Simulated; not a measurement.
# C3H6BNO: single points with varied inputs

How do the results and run time of C3H6BNO respond when the settings are drawn wide?

Method: the settings change from run to run; program: unnamed code, Gaussian basis.

### Step 1. The geometry

The structure was relaxed beforehand with PBE0-D4 in a triple-zeta def2 set.

SMILES `CB(C)N=C=O`, 12 atoms, charge 0, spin multiplicity 1.

Atoms are counted from 1 here; the program's logs count them from 0.

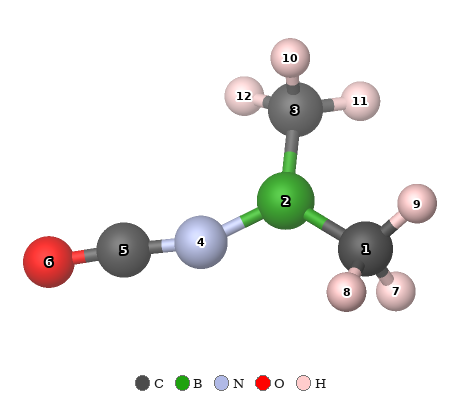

The geometry (carbon dark grey, boron green, nitrogen light blue, oxygen red, hydrogen pink); atoms are numbered from 1 in the order of the file.

### Step 2. RPA/cc-pVTZ

Set apart from the defaults: atoms shaken by 0.03 Å, the search for lower states set to off.

File in.yaml:

```yaml
crystal:
  periodic: [false, false, false]
  atoms:
    - {symbol: C, position_ang: [-0.381749, -1.686393, -0.058348]}
    - {symbol: B, position_ang: [-0.013054, -0.113240, 0.020804]}
    - {symbol: C, position_ang: [1.414812, 0.474532, -0.151362]}
    - {symbol: N, position_ang: [-1.127636, 0.822433, 0.252879]}
    - {symbol: C, position_ang: [-1.647444, 1.896772, 0.328313]}
    - {symbol: O, position_ang: [-2.236410, 2.831558, 0.450124]}
    - {symbol: H, position_ang: [-0.582862, -1.898218, -1.124024]}
    - {symbol: H, position_ang: [-1.259405, -1.921254, 0.475608]}
    - {symbol: H, position_ang: [0.474185, -2.275743, 0.234211]}
    - {symbol: H, position_ang: [1.887501, 0.454628, 0.796017]}
    - {symbol: H, position_ang: [1.970993, -0.110911, -0.843545]}
    - {symbol: H, position_ang: [1.477741, 1.524104, -0.461499]}
basis:
  gaussian: {orbitals: cc-pVTZ}
hamiltonian: {xc: {name: r2SCAN}}
correlation: {method: rpa}
scf: {lower_state_search: off}
```

Command:

```bash
$ dft run in.yaml --threads 4 --pin off --events-out ev --progress --plain --max-ram 10444MiB
```

The program printed:

```text
Functional definition: r2SCAN
  name "r2SCAN"
  cite "Furness, Kaplan, Ning, Perdew & Sun, J. Phys. Chem. Lett. 11, 8208 (2020) doi:10.1021/acs.jpclett.0c02405"
  cite "Furness, Kaplan, Ning, Perdew & Sun, J. Phys. Chem. Lett. 11, 9248 (2020) doi:10.1021/acs.jpclett.0c03077"
  parent r2scan
  parameter k0 = 0.174
  parameter k1 = 0.065
  parameter a1 = 4.9479
  exchange = r2scan_x(k0 = k0, k1 = k1, a1 = a1)
  correlation = r2scan_c
these checks for a lower state are left out or cut short: stability, starts, cluster_reference, orbital_swaps, neighbouring_geometries, increment
1513 factors; integrals over basis functions are off by at most 1.0e-3 eV
mean field evaluation 1: about -7406.0914 eV, gradient 8.9e1 eV
mean field evaluation 2: about -7406.0926 eV, gradient 8.9e1 eV
mean field evaluation 4: about -7419.4820 eV, gradient 3.4e1 eV
mean field evaluation 8: about -7422.0290 eV, gradient 6.8e-1 eV
mean field evaluation 16: about -7422.0298 eV, gradient 7.9e-4 eV
mean field -7422.02977538 eV, -272.7545634127 hartree, gradient 3.0e-6 eV, S^2 0.000000; 0 other end points of the search recorded, 0 dependent functions left out
6 core orbitals not correlated: weight in the atoms' cores, before any rotation towards them, 1.000 or more for the frozen orbitals, at most 0.000 for the correlated occupied ones
reference -7380.15311457 eV, -271.2156245132 hartree; 16, 16 occupied and 242, 242 virtual orbitals, 1513 factors
Total energy: -7422.36385946 eV, -272.7668407762 hartree
Checks for a lower state left out: stability, starts, cluster_reference, orbital_swaps, neighbouring_geometries, increment
```

It took 4.4 s on 4 threads of Arm Neoverse V2, shared host; peak memory 0.57 GiB.

### Step 3. r2SCAN/def2-TZVPD

Options: the search for lower states set to light.

File in.yaml:

```yaml
crystal:
  periodic: [false, false, false]
  atoms:
    - {symbol: C, position_ang: [-0.348458, -1.637681, -0.061884]}
    - {symbol: B, position_ang: [-0.039614, -0.106788, 0.007119]}
    - {symbol: C, position_ang: [1.410387, 0.465918, -0.144504]}
    - {symbol: N, position_ang: [-1.130626, 0.794483, 0.216782]}
    - {symbol: C, position_ang: [-1.657447, 1.859164, 0.343374]}
    - {symbol: O, position_ang: [-2.239606, 2.859719, 0.475932]}
    - {symbol: H, position_ang: [-0.547766, -1.884846, -1.114365]}
    - {symbol: H, position_ang: [-1.237442, -1.929684, 0.499856]}
    - {symbol: H, position_ang: [0.498657, -2.257357, 0.240029]}
    - {symbol: H, position_ang: [1.886699, 0.421919, 0.844896]}
    - {symbol: H, position_ang: [2.032163, -0.146546, -0.802302]}
    - {symbol: H, position_ang: [1.450055, 1.506498, -0.470932]}
basis:
  gaussian: {orbitals: def2-TZVPD}
hamiltonian: {xc: {name: r2SCAN}}
scf: {lower_state_search: light}
```

Launched as before.

The program printed:

```text
Functional definition: r2SCAN
  name "r2SCAN"
  cite "Furness, Kaplan, Ning, Perdew & Sun, J. Phys. Chem. Lett. 11, 8208 (2020) doi:10.1021/acs.jpclett.0c02405"
  cite "Furness, Kaplan, Ning, Perdew & Sun, J. Phys. Chem. Lett. 11, 9248 (2020) doi:10.1021/acs.jpclett.0c03077"
  parent r2scan
  parameter k0 = 0.174
  parameter k1 = 0.065
  parameter a1 = 4.9479
  exchange = r2scan_x(k0 = k0, k1 = k1, a1 = a1)
  correlation = r2scan_c
1356 factors; their error is unknown
mean field evaluation 1: about -7405.8431 eV, gradient 9.1e1 eV
mean field evaluation 2: about -7388.1040 eV, gradient 1.2e2 eV
mean field evaluation 4: about -7422.1559 eV, gradient 1.6e1 eV
mean field evaluation 8: about -7422.5856 eV, gradient 7.7e-2 eV
mean field evaluation 16: about -7422.5599 eV, gradient 1.2e-4 eV
mean field -7422.55989736 eV, -272.7740450362 hartree, gradient 2.8e-5 eV, S^2 0.000000; 0 other end points of the search recorded, 0 dependent functions left out
reference -7422.55991785 eV, -272.7740457891 hartree; 22, 22 occupied and 257, 257 virtual orbitals, 1356 factors
Total energy: -7422.55991785 eV, -272.7740457891 hartree
```

It took 3.9 s on 4 threads of Arm Neoverse V2, shared host.

### Step 4. RPA/pcseg-2

This run has relativity set to scalar.

Changes to in.yaml since step 3:

```diff
@@ -16,4 +16,4 @@
 basis:
-  gaussian: {orbitals: def2-TZVPD}
-hamiltonian: {xc: {name: r2SCAN}}
-scf: {lower_state_search: light}
+  gaussian: {orbitals: pcseg-2}
+hamiltonian: {xc: {name: HF}, pseudopotentials: {relativity: scalar}}
+correlation: {method: rpa}
```

Same command.

The program printed:

```text
Functional definition: HF
  name "HF"
  cite "Fock, Z. Phys. 61, 126 (1930) doi:10.1007/BF01340294"
  parent pbe
  exchange = exact_x
  correlation = 0
1564 factors; integrals over basis functions are off by at most 1.0e-3 eV
mean field evaluation 1: about -7379.1996 eV, gradient 4.9e1 eV
mean field evaluation 2: about -7379.4140 eV, gradient 4.9e1 eV
mean field evaluation 4: about -7384.6559 eV, gradient 5.0e0 eV
mean field evaluation 8: about -7384.7434 eV, gradient 2.7e-1 eV
mean field evaluation 16: about -7384.7438 eV, gradient 1.1e-6 eV
mean field -7384.74376795 eV, -271.3843279129 hartree, gradient 1.1e-6 eV, S^2 0.000000; 0 other end points of the search recorded, 0 dependent functions left out
6 core orbitals not correlated: weight in the atoms' cores, before any rotation towards them, 1.000 or more for the frozen orbitals, at most 0.000 for the correlated occupied ones
reference -7384.74376795 eV, -271.3843279129 hartree; 16, 16 occupied and 242, 242 virtual orbitals, 1564 factors
Total energy: -7416.67103070 eV, -272.5576331782 hartree
Relativity: scalar
```

Wall time 3.5 s (4 threads of Arm Neoverse V2, shared host); peak memory 0.63 GiB.

### Step 5. BLYP/6-31G*

Set apart from the defaults: multiplicity 3, a grid of angular degree 11, D3(BJ) dispersion.

Changes to in.yaml since step 4:

```diff
@@ -16,4 +16,4 @@
 basis:
-  gaussian: {orbitals: pcseg-2}
-hamiltonian: {xc: {name: HF}, pseudopotentials: {relativity: scalar}}
-correlation: {method: rpa}
+  gaussian: {orbitals: "6-31G*", final_grid: {core_spheres: 5, valence_spheres: 4, degree: 11}}
+magnetization: {spin_polarized: true, initial_magnetization: 2}
+hamiltonian: {xc: {name: BLYP}, dispersion: d3bj}
```

Launched as before.

The program printed:

```text
Functional definition: BLYP
  name "BLYP"
  cite "Becke, Phys. Rev. A 38, 3098 (1988) doi:10.1103/PhysRevA.38.3098"
  cite "Lee, Yang & Parr, Phys. Rev. B 37, 785 (1988) doi:10.1103/PhysRevB.37.785"
  parameter beta = 0.0042
  parameter a = 0.04918
  parameter b = 0.132
  parameter c = 0.2533
  parameter d = 0.349
  exchange = b88_x(beta = beta)
  correlation = lyp_c(a = a, b = b, c = c, d = d)
1213 factors; their error is unknown
mean field evaluation 1: about -7402.5170 eV, gradient 5.4e1 eV
mean field evaluation 2: about -7364.9837 eV, gradient 9.5e1 eV
mean field evaluation 4: about -7415.1071 eV, gradient 1.8e1 eV
mean field evaluation 8: about -7416.3100 eV, gradient 4.6e-1 eV
mean field evaluation 16: about -7416.2581 eV, gradient 1.5e-3 eV
mean field evaluation 32: about -7416.0800 eV, gradient 1.3e0 eV
mean field -7416.25814226 eV, -272.5424598076 hartree, gradient 1.3e-5 eV, S^2 2.003708; 4 other end points of the search recorded, 0 dependent functions left out
reference -7416.25861715 eV, -272.5424772597 hartree; 23, 21 occupied and 79, 81 virtual orbitals, 1213 factors
Total energy: -7416.72937472 eV, -272.5597772813 hartree
```

It took 1.2 s on 4 threads of Arm Neoverse V2, shared host.

⟨S²⟩ 2.004.

### Step 6. BHLYP/x2c-TZVPPall

Set apart from the defaults: atoms shaken by 0.15 Å, D4 dispersion.

File in.yaml:

```yaml
crystal:
  periodic: [false, false, false]
  atoms:
    - {symbol: C, position_ang: [-0.268903, -1.759056, -0.303639]}
    - {symbol: B, position_ang: [-0.122915, -0.155339, 0.124096]}
    - {symbol: C, position_ang: [1.322675, 0.375890, -0.179527]}
    - {symbol: N, position_ang: [-0.975269, 1.003709, 0.262789]}
    - {symbol: C, position_ang: [-1.580184, 1.876723, 0.283808]}
    - {symbol: O, position_ang: [-2.375015, 2.870102, 0.242831]}
    - {symbol: H, position_ang: [-0.503450, -1.755849, -0.767114]}
    - {symbol: H, position_ang: [-1.230236, -1.551263, 0.493794]}
    - {symbol: H, position_ang: [0.377194, -2.351594, 0.477957]}
    - {symbol: H, position_ang: [1.931699, 0.346928, 0.545087]}
    - {symbol: H, position_ang: [2.081586, 0.003295, -0.860038]}
    - {symbol: H, position_ang: [1.523332, 1.710092, -0.554258]}
basis:
  gaussian: {orbitals: x2c-TZVPPall}
hamiltonian: {xc: {name: BHLYP}, dispersion: d4}
```

Same command.

The program printed:

```text
Functional definition: BHLYP
  name "BHLYP"
  cite "Becke, J. Chem. Phys. 98, 1372 (1993) doi:10.1063/1.464304"
  cite "Becke, Phys. Rev. A 38, 3098 (1988) doi:10.1103/PhysRevA.38.3098"
  cite "Lee, Yang & Parr, Phys. Rev. B 37, 785 (1988) doi:10.1103/PhysRevB.37.785"
  parameter a = 0.5
  exchange = (1 - a)*b88_x + a*exact_x
  correlation = lyp_c
1573 factors; their error is unknown
mean field evaluation 1: about -7382.7446 eV, gradient 8.9e1 eV
mean field evaluation 2: about -7383.2079 eV, gradient 8.2e1 eV
mean field evaluation 4: about -7398.3759 eV, gradient 7.7e0 eV
mean field evaluation 8: about -7398.4809 eV, gradient 2.9e-1 eV
mean field evaluation 16: about -7398.5231 eV, gradient 6.7e-4 eV
mean field -7398.52313563 eV, -271.8907103354 hartree, gradient 5.9e-5 eV, S^2 0.000000; 0 other end points of the search recorded, 0 dependent functions left out
reference -7398.52333129 eV, -271.8907175257 hartree; 22, 22 occupied and 248, 248 virtual orbitals, 1573 factors
Total energy: -7398.77629377 eV, -271.9000137255 hartree
Relativity: scalar
```

Run time: 2.3 s. Hardware: 4 threads of Arm Neoverse V2, shared host.

[end of part 1 of 2]
